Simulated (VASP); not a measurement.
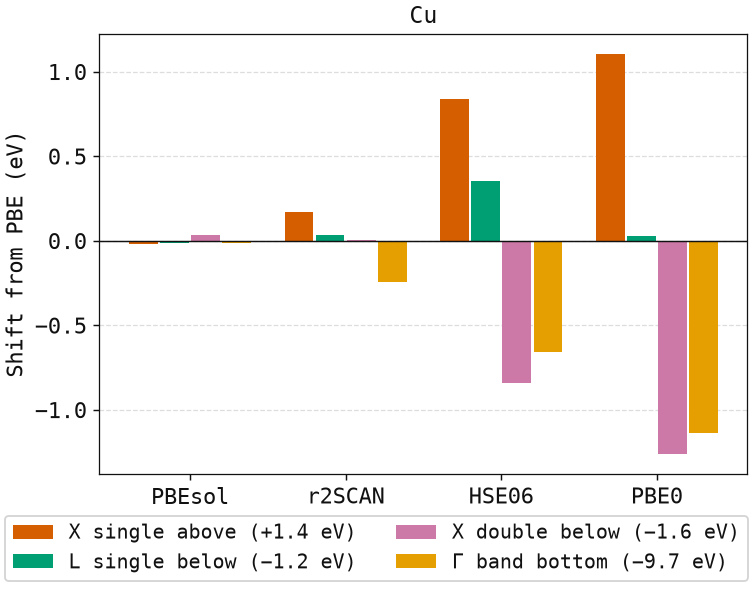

Levels near the Fermi level of fcc Cu, space group Fm-3m, 1 atom in the primitive cell (cubic a = 3.570 Å), a metal, by five methods on one cell, as shifts from PBE. Each level is counted from the Fermi level of its run and named by k point, degeneracy (spin aside) and side; the legend gives its PBE energy; the band bottom is the lowest valence level above the core-like shells. The cell is at 8 GPa in PBE.

Which method departs most from PBE, and how?

Answer. PBE0: it moves X single above by +1.11 eV, L single below by +0.03 eV, X double below by −1.26 eV and Γ band bottom by −1.14 eV.

How does the occupied bandwidth compare?

Answer. The Fermi level lies 9.68 eV (PBE), 9.69 eV (PBEsol), 9.93 eV (r2SCAN), 10.34 eV (HSE06) and 10.82 eV (PBE0) above the band bottom.

| method | X single above (eV) | L single below (eV) | X double below (eV) | Γ band bottom (eV) |
| --- | --- | --- | --- | --- |
| PBE | 1.43 | −1.16 | −1.56 | −9.68 |
| PBEsol | 1.41 | −1.17 | −1.53 | −9.69 |
| r2SCAN | 1.60 | −1.12 | −1.56 | −9.93 |
| HSE06 | 2.27 | −0.80 | −2.40 | −10.34 |
| PBE0 | 2.54 | −1.13 | −2.83 | −10.82 |

Settings. PBE: VASP PAW PBE potentials, release 64 (Cu), 34×34×34 k mesh, 520 eV cutoff, Gaussian smearing of 0.05 eV (VASP). PBEsol: VASP PAW PBE potentials, release 64 (Cu), 30×30×30 k mesh, 520 eV cutoff, Gaussian smearing of 0.1 eV (VASP 6.6.1). r2SCAN: VASP PAW PBE potentials, release 64 (Cu), 18×18×18 k mesh, 520 eV cutoff, Methfessel-Paxton smearing of 0.1 eV (VASP 6.6.1). HSE06: VASP PAW PBE potentials, release 64 (Cu), 10×10×10 k mesh, 520 eV cutoff, Gaussian smearing of 0.1 eV (VASP). PBE0: VASP PAW PBE potentials, release 64 (Cu), 10×10×10 k mesh, 520 eV cutoff, Gaussian smearing of 0.1 eV (VASP). No run carries moments or holds spin-orbit coupling.

The cell was derived from a database entry in an earlier step, so it needn't be the measured one. PBEsol, r2SCAN, HSE06 and PBE0: the PAW data sets were made with another functional. PBEsol, HSE06 and PBE0: the cell was measured hot, at 874 K. PBE0: the k mesh is thin for exact exchange. The meshes or smearings differ, which moves the Fermi levels by some hundredths of an eV or more.

Run times: 5 timed runs behind this took 35 s to 15 min of wall time each (median 2 min), on 1 to 4 MPI ranks of various AMD EPYC and Intel Xeon processors. Of these: PBEsol single point, 35 s on one MPI rank; r2SCAN band structure, 96 s on one MPI rank; PBE0 single point, 14 min on one MPI rank; HSE06 single point, 15 min on one MPI rank. Launch command of the longest: `mpirun -np 1 vasp_std > vasp.out`. Each time covers all that its run computed. The hosts were shared with other jobs, which can slow a run.
